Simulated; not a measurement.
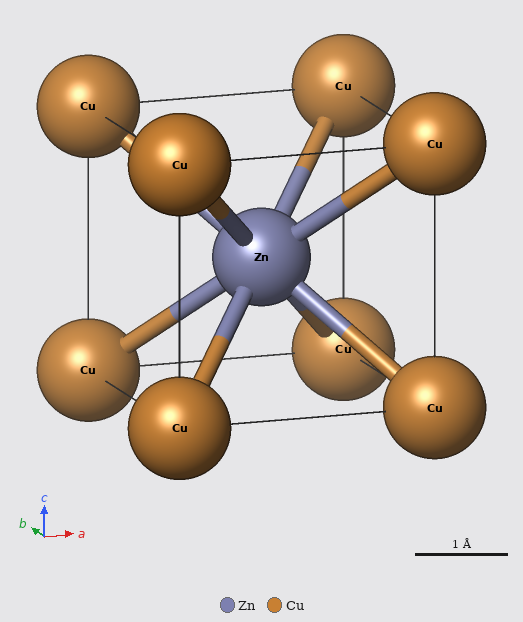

Fig. 1: The structure as given in the input (ball-and-stick view of the cell of the calculation, seen slightly off an axis). Near neighbours in the crystal (not all of them lie inside the picture): Zn has 8 Cu at 2.55 Å; Cu has 8 Zn at 2.55 Å.

## Run report: ZnCu, geometry relaxation

System: ZnCu (Pm-3m, 2 atoms in the cell).
Method: DFT, PBE, PAW with the program's default frozen-core files, scalar-relativistic, no spin polarisation.

The structure derives from an entry of the Crystallography Open Database. It belongs to a series of runs on one base structure; here: cell and atoms relaxed, PAW files.

The input:
```yaml
crystal:
  lattice:
    - [2.945, 0.0, 0.0]
    - [0.0, 2.945, 0.0]
    - [0.0, 0.0, 2.945]
  atoms:
    - { symbol: Zn, position: [0.5, 0.5, 0.5] }
    - { symbol: Cu, position: [0.0, 0.0, 0.0] }
kpoints:
  mp_grid: { grid: [14, 14, 14] }
scf:
  occupations: { method: fermi_dirac, width: 0.05 }
hamiltonian:
  xc: pbe
  pseudopotentials: { kind: paw }
output:
  forces: true
  stress: true
relax:
  f_tol: 0.005
  max_steps: 50
  cell: {}
```

Hardware: 1 thread of Intel Xeon @ 2.90GHz (Ice Lake), 64 GiB of memory available, shared host.

Launched with:
```bash
dft run input.yaml --threads 1 --pin off --max-ram 2048MiB --backend cpu --events-out ev --progress --plain --runs-dir out
```

Output:
```
Engine: dft, x86_64-unknown-linux-gnu
Pseudopotentials: kind: paw
Pseudopotential: Zn, paw, valence charge 12, recommended cutoff 420 eV (normal), Zn.paw
Pseudopotential: Cu, paw, valence charge 19, recommended cutoff 420 eV (normal), Cu.paw
Functional definition: PBE
  parameter kappa = 0.804
  parameter beta = 0.06672455060314922
  exchange = pbe_x(kappa = kappa, mu = beta*pi^2/3)
  correlation = pbe_c(beta = beta)
Crystal: 2 atoms, lattice volume = 25.542 Å³
Basis set: ecut = 420 eV, 485 PW (Γ), exchange–correlation on 40×40×40 points (8 copies of the dense FFT grid, shifted against one another)
Bands: 20, of which v1, the nominal top of the filled ones, is band 16 counted from 1 (15 counted from 0)
Symmetry: 48 space group operations
Space group: Pm-3m (ITA 221), of the structure as read, at distance tolerance 2.9e-5 Å
k-points: 120 of 2744
Non-local potential: Zn, projectors of the file, l = 0: 2, l = 1: 2, l = 2: 3, l = 3: 1
Non-local potential: Cu, projectors of the file, l = 0: 3, l = 1: 2, l = 2: 3, l = 3: 1
PAW form: soft (Blöchl's): semilocal exchange-correlation on the pseudo side does not see the compensation charge
PAW one-centre angular grid: Zn, 590 points (default); XC on 64 Gauss nodes
PAW one-centre angular grid: Cu, 590 points (default); XC on 64 Gauss nodes
Initial density: superposition of atomic densities (neutral atoms: chi_scale 0, normalization atom), corrected by the library's trained network
Initial wavefunctions: pseudopotential atomic-orbital guess
Functional: x = pbe(κ = 0.804, μ = 0.2195149727645171), c = pbe(β = 0.06672455060314922)
SCF iter   1: F=—  HF=-9944.385983 eV  |F-HF|=—  |Δ(HF+E_count)|=         —  Δρ=2.12e-3  dr2=6.79e-4  ethr=1.77e-3  ⟨swp⟩=5.6  Hψ=10317  notcnv=0
preconditioner: auto → none  [metal: Δε(μ)=0.113 eV  Ē_g=12.761 eV  σ=0.050 eV  W_gap=0.44  n_scr=6 (ndim 8)  ℏωp=35.2 eV  f_vac=0.000  D(μ)=0.33/eV (n_scr^D=0)  sad-step TF]
SCF iter   2: F=—  HF=-9944.386564 eV  |F-HF|=—  |Δ(HF+E_count)|=   5.82e-4  Δρ=8.37e-4  dr2=1.05e-4  ethr=2.19e-6  ⟨swp⟩=2.1  Hψ=5100  notcnv=0
SCF iter   3: F=—  HF=-9944.386587 eV  |F-HF|=—  |Δ(HF+E_count)|=   2.29e-5  Δρ=3.72e-4  dr2=2.33e-5  ethr=3.38e-7  ⟨swp⟩=1.4  Hψ=2884  notcnv=0
SCF iter   4: F=—  HF=-9944.386562 eV  |F-HF|=—  |Δ(HF+E_count)|=   2.54e-5  Δρ=9.14e-5  dr2=1.14e-6  ethr=7.52e-8  ⟨swp⟩=2.2  Hψ=3374  notcnv=0
SCF iter   5: F=—  HF=-9944.386561 eV  |F-HF|=—  |Δ(HF+E_count)|=   4.36e-7  Δρ=1.80e-5  dr2=1.07e-7  ethr=3.68e-9  ⟨swp⟩=2.2  Hψ=3495  notcnv=0
SCF iter   6: F=-9944.386561 eV  HF=-9944.386561 eV  |F-HF|=2.43e-8  |Δ(HF+E_count)|=   9.24e-8  Δρ=9.58e-6  dr2=3.42e-8  ethr=3.23e-10  ⟨swp⟩=4.6  Hψ=8902  notcnv=0
SCF 1 converged in 6 iterations: F = -9944.386561 eV  dr2 = 3.42e-8
  greatest PAW one-centre occupation: 1.000 electrons in one spin orbital (limit 2), on the Cu atom at site 1 (counted from 0), in its partial waves of l = 0
relax step   1: F+E_penalty+E_count = -9944.38656143 eV  Δ(F+E_penalty+E_count) = +0.000e0 eV  max|allowed force component| = 7.659e-30 eV/Å  Δτ_max = 0.0000 Å  P = +2.257 GPa  Ω = 25.542 Å³  (6 SCF iters, dr2 threshold 1.00e-7 eV, accepted)
Crystal: 2 atoms, lattice volume = 25.822 Å³
Initial density: handed on by an earlier stage of this run
Initial wavefunctions: those handed on with the density
iter 1 solved again at ethr=7.29e-6 eV; its pass at ethr=3.10e-3 eV (dr2=2.26e-3 eV) is discarded
SCF iter   1: F=—  HF=-9944.389553 eV  |F-HF|=—  |Δ(HF+E_count)|=         —  Δρ=3.51e-3  dr2=2.31e-3  ethr=7.29e-6  ⟨swp⟩=2.3  Hψ=12215  notcnv=0
preconditioner: auto → none  [metal: Δε(μ)=0.102 eV  Ē_g=12.684 eV  σ=0.050 eV  W_gap=0.42  n_scr=6 (ndim 8)  ℏωp=35.0 eV  f_vac=0.000  D(μ)=0.34/eV (n_scr^D=0)]
SCF iter   2: F=—  HF=-9944.389124 eV  |F-HF|=—  |Δ(HF+E_count)|=   4.30e-4  Δρ=3.27e-4  dr2=1.44e-5  ethr=7.29e-6  ⟨swp⟩=2.0  Hψ=2935  notcnv=0
SCF iter   3: F=—  HF=-9944.389080 eV  |F-HF|=—  |Δ(HF+E_count)|=   4.39e-5  Δρ=1.95e-4  dr2=9.75e-6  ethr=4.65e-8  ⟨swp⟩=2.0  Hψ=4222  notcnv=0
iter 4 did not close the SCF: its close was put off for the readings that it lacked (scf_convergence_deferred on its scf_iter line)
SCF iter   4: F=-9944.389078 eV  HF=-9944.389078 eV  |F-HF|=1.10e-7  |Δ(HF+E_count)|=   2.21e-6  Δρ=2.88e-5  dr2=5.86e-8  ethr=3.14e-8  ⟨swp⟩=2.0  Hψ=2941  notcnv=0
iter 5 did not close the SCF: its close was put off for the readings that it lacked (scf_convergence_deferred on its scf_iter line)
SCF iter   5: F=-9944.389078 eV  HF=-9944.389078 eV  |F-HF|=6.97e-8  |Δ(HF+E_count)|=   1.80e-7  Δρ=1.65e-5  dr2=4.05e-8  ethr=1.89e-10  ⟨swp⟩=2.0  Hψ=4257  notcnv=0
SCF iter   6: F=-9944.389078 eV  HF=-9944.389078 eV  |F-HF|=1.78e-9  |Δ(HF+E_count)|=   1.72e-8  Δρ=3.12e-6  dr2=1.47e-9  ethr=1.31e-10  ⟨swp⟩=2.4  Hψ=8178  notcnv=0
SCF 2 converged in 6 iterations: F = -9944.389078 eV  dr2 = 1.47e-9
relax step   2: F+E_penalty+E_count = -9944.38907774 eV  Δ(F+E_penalty+E_count) = -2.516e-3 eV  max|allowed force component| = 2.511e-29 eV/Å  Δτ_max = 0.0000 Å  P = +0.924 GPa  Ω = 25.822 Å³  energy of the carried Pulay correction = -2.499e-4 eV  (6 SCF iters, dr2 threshold 2.00e-7 eV, accepted)
Crystal: 2 atoms, lattice volume = 26.019 Å³
iter 1 solved again at ethr=3.63e-6 eV; its pass at ethr=3.10e-3 eV (dr2=1.12e-3 eV) is discarded
SCF iter   1: F=—  HF=-9944.389731 eV  |F-HF|=—  |Δ(HF+E_count)|=         —  Δρ=2.45e-3  dr2=1.14e-3  ethr=3.63e-6  ⟨swp⟩=2.2  Hψ=11968  notcnv=0
preconditioner: auto → none  [metal: Δε(μ)=0.097 eV  Ē_g=12.616 eV  σ=0.050 eV  W_gap=0.41  n_scr=6 (ndim 8)  ℏωp=34.9 eV  f_vac=0.000  D(μ)=0.34/eV (n_scr^D=0)]
SCF iter   2: F=—  HF=-9944.389520 eV  |F-HF|=—  |Δ(HF+E_count)|=   2.11e-4  Δρ=2.21e-4  dr2=7.47e-6  ethr=3.63e-6  ⟨swp⟩=2.1  Hψ=2939  notcnv=0
SCF iter   3: F=—  HF=-9944.389490 eV  |F-HF|=—  |Δ(HF+E_count)|=   3.04e-5  Δρ=1.31e-4  dr2=4.51e-6  ethr=2.41e-8  ⟨swp⟩=2.2  Hψ=4182  notcnv=0
iter 4 did not close the SCF: its close was put off for the readings that it lacked (scf_convergence_deferred on its scf_iter line)
SCF iter   4: F=-9944.389489 eV  HF=-9944.389489 eV  |F-HF|=4.62e-8  |Δ(HF+E_count)|=   1.05e-6  Δρ=1.91e-5  dr2=3.00e-8  ethr=1.45e-8  ⟨swp⟩=2.0  Hψ=2961  notcnv=0
iter 5 did not close the SCF: its close was put off for the readings that it lacked (scf_convergence_deferred on its scf_iter line)
SCF iter   5: F=-9944.389489 eV  HF=-9944.389489 eV  |F-HF|=2.82e-9  |Δ(HF+E_count)|=   7.34e-8  Δρ=5.24e-6  dr2=3.34e-9  ethr=9.68e-11  ⟨swp⟩=2.0  Hψ=4253  notcnv=0
SCF iter   6: F=-9944.389489 eV  HF=-9944.389489 eV  |F-HF|=1.09e-9  |Δ(HF+E_count)|=  2.55e-11  Δρ=2.11e-6  dr2=6.00e-10  ethr=1.08e-11  ⟨swp⟩=2.0  Hψ=7267  notcnv=0
SCF 3 converged in 6 iterations: F = -9944.389489 eV  dr2 = 6.00e-10
relax step   3: F+E_penalty+E_count = -9944.38948900 eV  Δ(F+E_penalty+E_count) = -4.113e-4 eV  max|allowed force component| = 1.643e-30 eV/Å  Δτ_max = 0.0000 Å  P = +0.033 GPa  Ω = 26.019 Å³  energy of the carried Pulay correction = -4.247e-4 eV  (6 SCF iters, dr2 threshold 2.00e-7 eV, accepted)
Initial wavefunctions: pseudopotential atomic-orbital guess (no wavefunctions were taken with the density)
iter 1 solved again at ethr=4.56e-8 eV; its pass at ethr=3.10e-3 eV (dr2=1.41e-5 eV) is discarded
SCF iter   1: F=—  HF=-9944.389378 eV  |F-HF|=—  |Δ(HF+E_count)|=         —  Δρ=8.12e-4  dr2=3.61e-6  ethr=4.56e-8  ⟨swp⟩=3.0  Hψ=17469  notcnv=0
preconditioner: auto → none  [metal: Δε(μ)=0.100 eV  Ē_g=12.604 eV  σ=0.050 eV  W_gap=0.41  n_scr=6 (ndim 8)  ℏωp=34.9 eV  f_vac=0.000  D(μ)=0.34/eV (n_scr^D=0)]
SCF iter   2: F=—  HF=-9944.389757 eV  |F-HF|=—  |Δ(HF+E_count)|=   3.78e-4  Δρ=4.07e-4  dr2=1.02e-6  ethr=1.17e-8  ⟨swp⟩=1.0  Hψ=2441  notcnv=0
SCF iter   3: F=—  HF=-9944.389880 eV  |F-HF|=—  |Δ(HF+E_count)|=   1.23e-4  Δρ=4.30e-5  dr2=1.46e-7  ethr=3.30e-9  ⟨swp⟩=2.0  Hψ=3033  notcnv=0
SCF iter   4: F=—  HF=-9944.389880 eV  |F-HF|=—  |Δ(HF+E_count)|=   5.73e-7  Δρ=4.84e-6  dr2=2.67e-10  ethr=4.71e-10  ⟨swp⟩=2.0  Hψ=3385  notcnv=0
SCF iter   5: F=—  HF=-9944.389880 eV  |F-HF|=—  |Δ(HF+E_count)|=   1.62e-8  Δρ=6.49e-7  dr2=3.22e-11  ethr=1.00e-12  ⟨swp⟩=2.0  Hψ=3870  notcnv=0
SCF iter   6: F=-9944.389880 eV  HF=-9944.389880 eV  |F-HF|=0.00e0  |Δ(HF+E_count)|=  1.75e-10  Δρ=4.26e-8  dr2=1.93e-13  ethr=1.00e-12  ⟨swp⟩=5.5  Hψ=10422  notcnv=0
SCF 4 converged in 6 iterations: F = -9944.389880 eV  dr2 = 1.93e-13
relax step   4: F+E_penalty+E_count = -9944.38988030 eV  Δ(F+E_penalty+E_count) = -3.913e-4 eV  max|allowed force component| = 9.861e-31 eV/Å  Δτ_max = 0.0000 Å  P = +0.021 GPa  Ω = 26.019 Å³  stress off target by 2.08e-2 GPa  SCF on the basis re-selected at this cell (its energy is not comparable with the rows above)  (6 SCF iters)
```

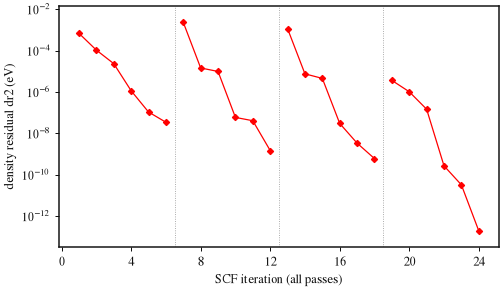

Fig. 2: Convergence of the self-consistent field: density residual dr2 against the SCF iteration. The dotted lines part the SCF passes of the relaxation: geometry steps, rejected trials and re-solves on a re-selected basis. The passes take 6, 6, 6 and 6 iterations.

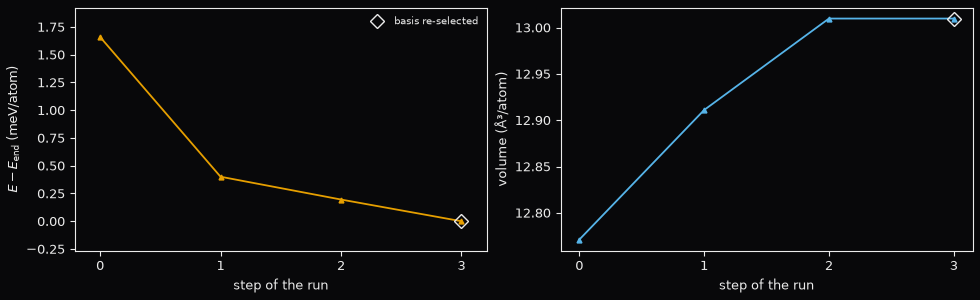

Fig. 3: Progress of the relaxation, step by step (the first geometry is step 0 here and step 1 in the log).

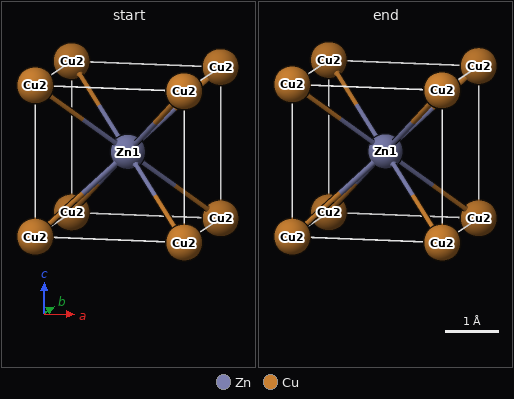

Fig. 4: Before (left) and after (right) the relaxation, at one scale (ball-and-stick view of the cell of the calculation, seen slightly off an axis). Over 2 geometry steps the energy falls by 1.5 meV per atom. All forces vanish by symmetry, so only the cell relaxes. The pressure goes from 2.26 to 0.02 GPa. No atom moves by more than 0.005 Å relative to the cell. The volume changes by +1.9 %, with a = b = c 2.945 → 2.963 Å (+0.6 %). Among the contacts that change: Zn1–Cu2 2.550 → 2.566 Å. The space group stays Pm-3m (No. 221). A last SCF at the same geometry on a re-selected plane-wave basis shifts the energy by −0.2 meV per atom. (Atoms are counted from 1 in the order of the input.)

```
basis re-selected at this cell: Δ(F+E_penalty+E_count) = -3.913e-4 eV, ΔP = -0.013 GPa vs the last step (what re-selecting the basis moved, of the pressure what is left beyond the Pulay correction that the steps carried, after the strain that the cell walked since its last selection, with what the two solves' SCF thresholds leave and, on support functions, any second-order correction that the steps lacked; it is no measure of the basis error at this ecutwfc). This SCF's stress stands 2.08e-2 GPa from its target on what of the cell is left free (relax.cell.stress_tol is 5.00e-2 GPa) and its largest allowed force component is 9.86e-31 eV/Å (relax.f_tol is 5.00e-3 eV/Å): within both
SCF converged after 6 iterations
Free energy (F): -9944.389880 eV
Harris-Foulkes:  -9944.389880 eV  (|F-HF|=0.00e0)
Internal energy: -9944.386905 eV  (E = F + TS)
E sigma→0 (E₀):  -9944.388392 eV
Entropy (-TS):   -0.002976 eV (-1.488 meV/atom)
Fermi energy:    14.187147 eV
--- Per-component energies (eV) ---
  E_band       = -326.897012
  E_kinetic    = 431.205326
  E_local      = -5836.484271  (includes V_loc(G=0)·N_el)
  E_nonlocal   = 1001.533921
  E_hartree    = 2545.529595
  E_xc         = -227.446630
  E_vxc        = -168.461051  (∫ρ·V_xc dr)
  E_paw        = -3488.836070  (= ΣΔE_a)
  E_vpaw       = -845.749940  (= ΣTr[D̂ρ^β])
  E_aug_tail   = -0.000146  (compensation charges beyond the density's cutoff)
  E_ewald      = -4369.888629
  E_smearing   = -0.002976  (= −TS)
  E_closure    = 0.000000  (closes the sum)
  Σ components = -9944.389880   (vs F -9944.389880, Δ=0.00e0)
--- Forces (eV/Å), atoms counted from 1 ---
  atom   1  Zn     0.00000000    -0.00000000     0.00000000
  atom   2  Cu    -0.00000000    -0.00000000     0.00000000
  max |Σ_I F_I| component: 2.24e-30 eV/Å
--- Stress (GPa, compression-positive) ---
        0.020837       0.000000       0.000000
        0.000000       0.020837      -0.000000
        0.000000      -0.000000       0.020837
  P = ⅓ Tr σ = 0.0208 GPa (0.208 kbar)
--- Relaxed structure (3 steps of the walk, 3 accepted, 1 SCFs on fresh bases) ---
  F+E_penalty+E_count = -9944.38988030 eV   max|allowed force component| = 9.861e-31 eV/Å   (the final SCF, on the basis selected at the relaxed cell)
  cell:  # Å, volume = 26.0195 Å³
    - [2.9632359323494883, -3.209883240645393e-35, 0.0]
    - [2.246918268451775e-34, 2.9632359323494883, 1.6049416203226965e-35]
    - [0.0, 1.6049416203226965e-35, 2.9632359323494883]
  atoms:
    - { symbol: Zn, position: [0.5, 0.5, 0.5] }
    - { symbol: Cu, position: [1.3624292193053247e-36, -2.12879565511152e-37, -1.2772773930836402e-37] }
```

Trajectory as extended XYZ (Å, eV, eV/Å), 4 frames, from step=1 to step=4:
```
2
Lattice="2.9450 0.0000 0.0000 0.0000 2.9450 0.0000 0.0000 0.0000 2.9450" Properties=species:S:1:pos:R:3:forces:R:3 step=1 energy=-9944.38656 pressure_GPa=2.26
Zn    1.4725    1.4725    1.4725    0.0000   0.0000   0.0000
Cu    0.0000    0.0000    0.0000    0.0000   0.0000   0.0000
2
Lattice="2.9557 0.0000 0.0000 0.0000 2.9557 0.0000 0.0000 0.0000 2.9557" Properties=species:S:1:pos:R:3:forces:R:3 step=2 energy=-9944.38908 pressure_GPa=0.92
Zn    1.4779    1.4779    1.4779    0.0000   0.0000   0.0000
Cu    0.0000    0.0000    0.0000    0.0000   0.0000   0.0000
2
Lattice="2.9632 0.0000 0.0000 0.0000 2.9632 0.0000 0.0000 0.0000 2.9632" Properties=species:S:1:pos:R:3:forces:R:3 step=3 energy=-9944.38949 pressure_GPa=0.03
Zn    1.4816    1.4816    1.4816    0.0000   0.0000   0.0000
Cu    0.0000    0.0000    0.0000    0.0000   0.0000   0.0000
2
Lattice="2.9632 0.0000 0.0000 0.0000 2.9632 0.0000 0.0000 0.0000 2.9632" Properties=species:S:1:pos:R:3:forces:R:3 step=4 energy=-9944.38988 pressure_GPa=0.02
Zn    1.4816    1.4816    1.4816    0.0000   0.0000   0.0000
Cu    0.0000    0.0000    0.0000    0.0000   0.0000   0.0000
```

Key numbers:

| quantity | value |
| --- | --- |
| outcome | converged |
| space group (tolerance 0.01 Å) | Pm-3m (221) |
| electrons treated | 31 |
| free energy | −9944.3899 eV |
| Fermi energy | 14.187 eV |
| pressure | 0.02 GPa |
| final volume | 26.02 Å³ |
| largest force (length of the vector) at the end | under 0.001 eV/Å |
| final cell | a = 2.963 Å, b = 2.963 Å, c = 2.963 Å, α = 90.00°, β = 90.00°, γ = 90.00° |
| wall time | 10 s |
| peak memory | 0.41 GiB |
